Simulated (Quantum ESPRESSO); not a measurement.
# Counting the atoms in a cell of MgTl

MgTl, cubic, space group Pm3̄m (No. 221), with a = 3.566 Å. This is the relaxed structure, by LDA in Quantum ESPRESSO.

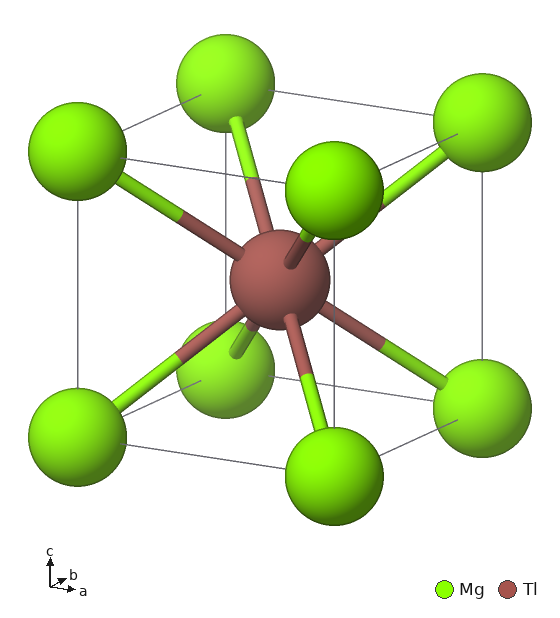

The picture shows more atoms than one cell owns: a corner is shared by eight cells, an edge by four and a face by two. That gives:

| element | place | drawn | share of each | atoms |
| --- | --- | --- | --- | --- |
| Mg | at a corner | 8 | 1/8 | 1 |
| Tl | inside | 1 | 1 | 1 |

So the cell holds 1 Mg and 1 Tl, which is one formula unit of MgTl.

Its volume is 45.35 Å³ and the atoms in it weigh 228.69 u, so the density is 228.69 × 1.6605 / 45.35 = 8.37 g/cm³.

Run time: 70 s on 4 MPI ranks of Arm Neoverse V1, shared host (Quantum ESPRESSO's pw.x, cell relaxation, LDA, MgTl, 2 atoms, k-mesh 10×10×10, cutoff 1142.9 eV).

[This study's Quantum ESPRESSO runs used version 7.5.]
